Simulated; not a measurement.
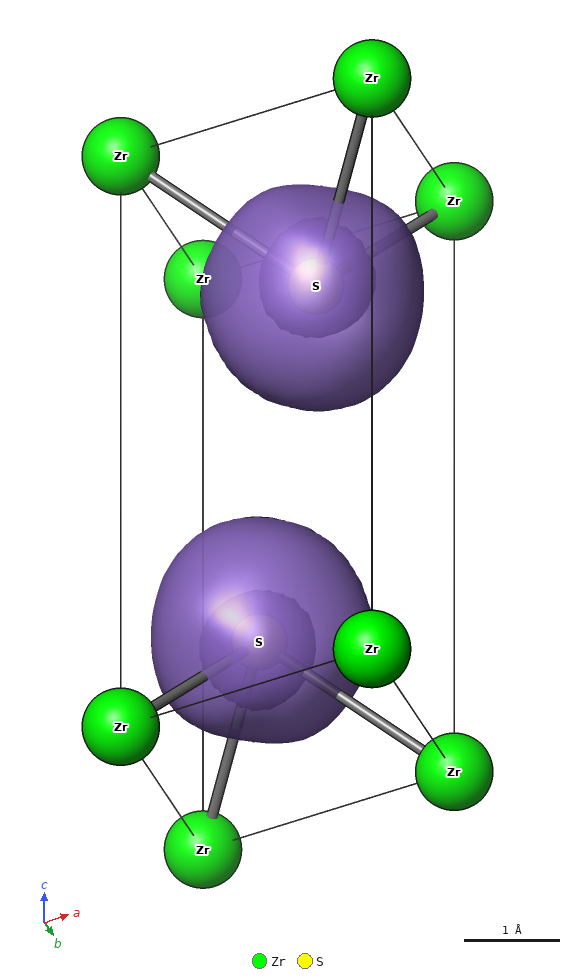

Figure 1: ZrS2. Isosurface of the electron localisation function at 0.75 (purple), seen at an oblique angle. Only the valence region is drawn (cores and ρ < 0.01 e/Å³ removed). Sticks mark near contacts.

Space group P-1; changed on purpose from its base cell (engineering shear strain xy -0.0933, normal strain along z +0.1100); not relaxed (largest force 1.6 eV/Å); computed pressure about −7 GPa in this cell; PAW files of the earlier set (soft_1).

These are results of DFT PBEsol, scalar-relativistic, plane waves, PAW, not measurements.

In a PAW calculation such maps are meaningful between the atoms, not at the nuclei.

Q: Identify the bonds, lone pairs and shells in this picture.

A: The ELF exceeds this value in two regions wrapped around S (the valence shell of each), counted in one cell of 3 atoms. Regions shared between cells count once. Along the contacts the grid gives the following. Zr–S (2.58 Å): the ELF peaks at about 0.85 in the valence shell of S, 0.8 Å from its nucleus, and is about 0.40 at the midpoint. Zr–S (2.65 Å): the ELF peaks at about 0.85 in the valence shell of S, 0.9 Å from its nucleus, and is about 0.40 at the midpoint.

Time and hardware: the PBEsol single point behind this (3 atoms in its input) took 42 s (wall time) on one thread of Arm Neoverse N1, with a peak memory of 0.48 GiB. Launch command: `dft run input.yaml --threads 1 --pin off --max-ram 2048MiB --backend cpu --events-out ev --progress --plain --runs-dir out`. The host was shared with other jobs. The program was a development build.
